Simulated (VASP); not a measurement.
# How precision settings and SCF solver change a VASP run on PbSe (Clausthalite), part 3 of 3

Aim: find what the precision settings and SCF solver change for PbSe (Clausthalite), and what they cost. The series runs use r2SCAN. The start is a cell from a database of measured crystal structures.

VASP 6.6.1; r2SCAN; plane waves and PAW (Pb_d, Se).

Still holding for the runs below: Spin-orbit coupling is off here; with elements this heavy it splits and shifts levels by tenths of an eV or more.

So far. Step 14 (SCF solver: ALGO = All): Against the first of the series the energy stays within 0.01 meV an atom; the pressure moves by +0.02 GPa, after 18 cycles in 46 s. Step 15 (SCF solver: ALGO = Damped): Against the first of the series the energy stays within 0.01 meV an atom; the pressure moves by -0.02 GPa, after 21 cycles in 39 s.

## (16) SCF solver: AMIX = 0.1, BMIX = 0.01

File INCAR:

```
SYSTEM = PbSe
PREC = Accurate
ENCUT = 400
EDIFF = 1E-06
NELM = 100
ISMEAR = -1
SIGMA = 0.05
LREAL = .FALSE.
ALGO = Normal
METAGGA = R2SCAN
LASPH = .TRUE.
NBANDS = 16
LORBIT = 11
LWAVE = .FALSE.
LCHARG = .FALSE.
KPAR = 2
ISIF = 2
AMIX = 0.1
BMIX = 0.01
```

File POSCAR:

```
PbSe
1.0
    0.0000000000      3.0606500000      3.0606500000
    3.0606500000      0.0000000000      3.0606500000
    3.0606500000      3.0606500000      0.0000000000
Pb Se
1 1
Direct
    0.0000000000      0.0000000000      0.0000000000
    0.5000000000      0.5000000000      0.5000000000
```

File KPOINTS:

```
Automatic mesh
0
Gamma
6 6 6
0 0 0
```

Potentials, in the order of the species: Pb_d and Se (PBE family, release 64).

Started as:

```console
> mpirun -np 2 vasp_std
```

Log:

```text
[... set-up lines as in an earlier step ...]
 entering main loop
       N       E                     dE             d eps       ncg     rms          rms(c)
[... 5 cycles as in an earlier step ...]
DAV:   6    -0.720831625967E+02    0.45818E+01   -0.11886E+00   664   0.194E+01    0.295E+00
DAV:   7    -0.719608339104E+02    0.12233E+00   -0.13872E-01   768   0.230E+00    0.242E+00
DAV:   8    -0.719105541930E+02    0.50280E-01   -0.39507E-01   712   0.333E+00    0.165E+00
DAV:   9    -0.719317113942E+02   -0.21157E-01   -0.55130E-02   680   0.309E+00    0.195E-01
[...]
DAV:  13    -0.719320919690E+02    0.16102E-03   -0.28891E-04   664   0.285E-01    0.405E-02
DAV:  14    -0.719320738274E+02    0.18142E-04   -0.14721E-04   656   0.172E-01    0.103E-02
DAV:  15    -0.719320743055E+02   -0.47804E-06   -0.42376E-06   624   0.185E-02
   1 F= -.71932074E+02 E0= -.71932036E+02  d E =-.764520E-04
```

Run time: 30 s. Hardware: 2 MPI ranks of AMD EPYC 7R43, shared host; peak memory 0.25 GiB; 58 s of CPU time.

Parts of OUTCAR (step 16):

```text
  Total        0.5215971      0.5215971      0.5215971     -0.0000000      0.0000000     -0.0000000
  in kB       14.5738649     14.5738649     14.5738649     -0.0000000      0.0000000     -0.0000000
  external PRESSURE =      14.5738649 kB  Pullay stress =       0.0000000 kB

  FREE ENERGIE OF THE ION-ELECTRON SYSTEM (eV)
  ---------------------------------------------------
  free  energy   TOTEN  =       -71.9320743055 eV

  energy  without entropy=      -71.9319978535  energy(sigma->0) =      -71.93203608

[... 3 parts as in an earlier step ...]

[... 1 further part left out ...]
[key lines of the parts left out:]
E-fermi :   5.2107
```

Against the first of the series the energy stays within 0.01 meV an atom; the pressure moves by +0.01 GPa, after 15 cycles in 30 s.

## (17) SCF solver: AMIX = 0.8

INCAR: that of step 16 with these lines changed.

```diff
@@ -17,3 +17,2 @@
 ISIF = 2
-AMIX = 0.1
-BMIX = 0.01
+AMIX = 0.8
```

POSCAR is that of step 16.

KPOINTS is that of step 16.

Started as:

```console
> mpirun -np 2 vasp_std
```

Log:

```text
[... set-up lines as in an earlier step ...]
 entering main loop
       N       E                     dE             d eps       ncg     rms          rms(c)
[... 5 cycles as in an earlier step ...]
DAV:   6    -0.719996759774E+02    0.46653E+01   -0.40720E+00   640   0.324E+01    0.245E+00
DAV:   7    -0.719249648055E+02    0.74711E-01   -0.48826E-01   712   0.101E+01    0.117E+00
DAV:   8    -0.719344474572E+02   -0.94827E-02   -0.58424E-02   720   0.325E+00    0.283E-01
DAV:   9    -0.719320949892E+02    0.23525E-02   -0.14976E-02   688   0.223E+00    0.136E-01
DAV:  10    -0.719320694776E+02    0.25512E-04   -0.59116E-04   688   0.350E-01    0.478E-02
DAV:  11    -0.719320745131E+02   -0.50356E-05   -0.37105E-05   680   0.613E-02    0.478E-03
DAV:  12    -0.719320749555E+02   -0.44236E-06   -0.46339E-06   592   0.132E-02
   1 F= -.71932075E+02 E0= -.71932037E+02  d E =-.762744E-04
```

Wall time 25 s (2 MPI ranks); peak memory 0.26 GiB.

Parts of OUTCAR (step 17):

```text
  Total        0.5073302      0.5073302      0.5073302      0.0000000     -0.0000000     -0.0000000
  in kB       14.1752349     14.1752349     14.1752349      0.0000000     -0.0000000     -0.0000000
  external PRESSURE =      14.1752349 kB  Pullay stress =       0.0000000 kB

  FREE ENERGIE OF THE ION-ELECTRON SYSTEM (eV)
  ---------------------------------------------------
  free  energy   TOTEN  =       -71.9320749555 eV

  energy  without entropy=      -71.9319986811  energy(sigma->0) =      -71.93203682

[... 3 parts as in an earlier step ...]

[... 1 further part left out ...]
[key lines of the parts left out:]
E-fermi :   5.2108
```

Against the first of the series the energy stays within 0.01 meV an atom; the pressure moves by -0.03 GPa, after 12 cycles in 25 s.

## (18) SCF solver: IMIX = 1, AMIX = 0.2

INCAR: that of step 17 with these lines changed.

```diff
@@ -17,2 +17,3 @@
 ISIF = 2
-AMIX = 0.8
+IMIX = 1
+AMIX = 0.2
```

POSCAR is that of step 17.

KPOINTS is that of step 17.

Started as:

```console
> mpirun -np 2 vasp_std
```

Log:

```text
[... set-up lines as in an earlier step ...]
 entering main loop
       N       E                     dE             d eps       ncg     rms          rms(c)
[... 5 cycles as in an earlier step ...]
DAV:   6    -0.720281990229E+02    0.46367E+01   -0.13192E+00   632   0.208E+01    0.269E+00
DAV:   7    -0.719454292245E+02    0.82770E-01   -0.12122E-01   744   0.214E+00    0.211E+00
DAV:   8    -0.719270928705E+02    0.18336E-01   -0.45390E-02   640   0.111E+00    0.176E+00
DAV:   9    -0.719229535361E+02    0.41393E-02   -0.15536E-02   640   0.718E-01    0.144E+00
[...]
DAV:  32    -0.719320699863E+02   -0.20641E-05   -0.31143E-07   280   0.515E-03    0.808E-03
DAV:  33    -0.719320714148E+02   -0.14284E-05   -0.23668E-07   304   0.426E-03    0.659E-03
DAV:  34    -0.719320724047E+02   -0.98989E-06   -0.15694E-07   280   0.370E-03
   1 F= -.71932072E+02 E0= -.71932034E+02  d E =-.766596E-04
```

It took 62 s on 2 MPI ranks; peak memory 0.25 GiB; 2 min of CPU time.

Parts of OUTCAR (step 18):

```text
  Total        0.5225940      0.5225940      0.5225940      0.0000000      0.0000000     -0.0000000
  in kB       14.6017204     14.6017204     14.6017204      0.0000000      0.0000000     -0.0000000
  external PRESSURE =      14.6017204 kB  Pullay stress =       0.0000000 kB

  FREE ENERGIE OF THE ION-ELECTRON SYSTEM (eV)
  ---------------------------------------------------
  free  energy   TOTEN  =       -71.9320724047 eV

  energy  without entropy=      -71.9319957451  energy(sigma->0) =      -71.93203407

[... 3 parts as in an earlier step ...]

[... 1 further part left out ...]
[key lines of the parts left out:]
E-fermi :   5.2104
```

Against the first of the series the energy stays within 0.01 meV an atom; the pressure moves by +0.02 GPa, after 34 cycles in 62 s.

## (19) The SCF solver series as a table

This step: convergence of r2SCAN results with the solver; plane waves and PAW (VASP 6.6.1).

Derived from the runs above.

Differences are taken from the run with ALGO = Normal. Results of the series, by row:

```tsv
setting	status	energy less the reference (meV/atom)	pressure (GPa)	gap (eV)	SCF cycles	wall time (s)
ALGO = Normal	converged	0	1.443	0.5795	13	27
ALGO = Fast	converged	7.00e-5	1.453	0.5796	16	42
ALGO = VeryFast	converged	1.25e-4	1.467	0.5797	22	52
ALGO = All	converged	1.85e-4	1.462	0.5796	18	46
ALGO = Damped	converged	5.20e-4	1.426	0.5796	21	39
AMIX = 0.1, BMIX = 0.01	converged	2.00e-4	1.457	0.5794	15	30
AMIX = 0.8	converged	-1.70e-4	1.418	0.5796	12	25
IMIX = 1, AMIX = 0.2	converged	0.001205	1.46	0.5791	34	62
```

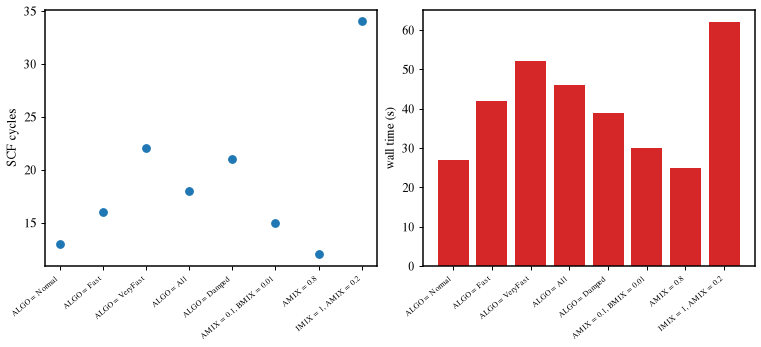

The SCF cycles and the wall time by setting.

## (20) Results

| Item | Value |
| --- | --- |
| spread of the pressure over the precision settings | 0.0429 GPa |
| spread of the energy over the precision settings | 0.309 meV/atom |
| fewest SCF cycles | AMIX = 0.8 (12) |
| most SCF cycles among converged runs | IMIX = 1, AMIX = 0.2 (34) |
| spread of the pressure over the SCF solver | 0.0493 GPa |
| spread of the energy over the SCF solver | 0.00137 meV/atom |

Among the precision settings, PREC = Single moves the energy most against PREC = Accurate (-0.2 meV an atom), and LREAL = Auto the pressure (-0.04 GPa). The fastest converged run is PREC = Low, at 17 s against 27 s; on a shared host such times are rough. All SCF solvers that converged agree within 0.05 meV an atom. No setting beats the 27 s of ALGO = Normal by a fifth or more; the slowest converged run is IMIX = 1, AMIX = 0.2, at 62 s. On a shared host such times are rough. Forces vanish by symmetry in this cell, so the series can't test them.

[Lines on the potential files, build, host, timing and source positions are cut from VASP's logs without a mark.]

[Logs are printed without paths, hosts, clocks, repeated set-up lines and the standing remarks that a program may print on its own settings, such as how far it seeks lower states.]

[Hosts, paths, dates, database ids (printed as entryN), source tags and the programs' standing remarks are cut or masked in the printed files.]

[A measured line is paired with the nearest computed mode of its activity, which favours agreement.]

[In band tables of VASP the shares of atoms and orbitals are scaled to a sum of 1 inside the atoms' spheres.]
